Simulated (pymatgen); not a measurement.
# ScB₂C₂: X-ray and neutron lines compared

ScB₂C₂ in the orthorhombic space group Pbam; a = 5.284 Å, b = 10.203 Å and c = 3.451 Å (computed by DFT). The two patterns below are simulations from the same structure, for Cu Kα₁ radiation (1.5406 Å) and neutrons of 1.1545 Å (without magnetic scattering). The axis Q = 4π sin θ/λ doesn’t depend on the wavelength, so lines of the same planes stand at the same place.

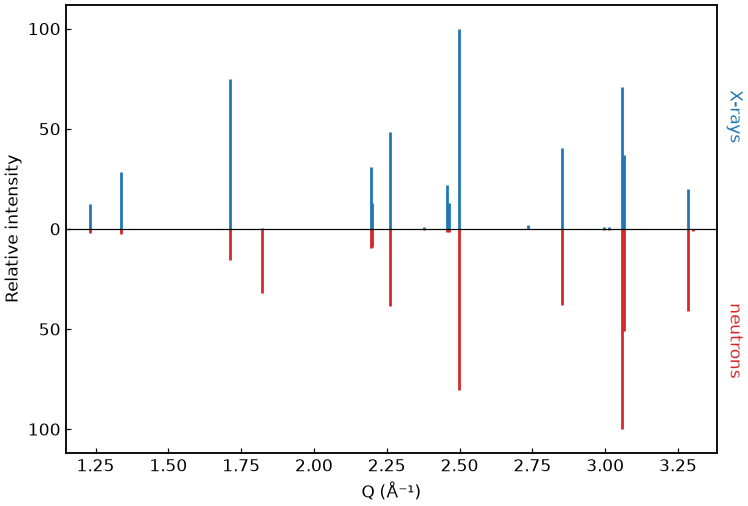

In the range that both cover, (121) (d = 2.514 Å) is the strongest line with X-rays and (211) (d = 2.055 Å) with neutrons. (001) goes from 1 % with X-rays to 32 % with neutrons. (120) goes from 75 % with X-rays to 15 % with neutrons. X-rays scatter from electrons, so Sc with 21 of them outweighs B with 5, and the atoms' scattering falls off towards high Q. Neutrons scatter from nuclei, without such a fall-off, and with scattering lengths that have nothing to do with the number of electrons: 12.3 fm for Sc, 6.6 fm for C and 5.3 fm for B. The X-ray pattern was computed with B factors of 1.7 to 2.2 Å², the neutron pattern with the atoms at rest. Both patterns are scaled to their strongest line in the range shown; lines under about 0.5 % are missing. Whether ScB₂C₂ takes this structure at room conditions isn't tested here.

Run times and hardware (pymatgen, ScB2C2), all on 1 thread of Intel Xeon Platinum 8488C (Sapphire Rapids), shared host:

| run | wall time |
| --- | --- |
| X-ray powder pattern | 2.2 s |
| neutron powder pattern | 2 s |
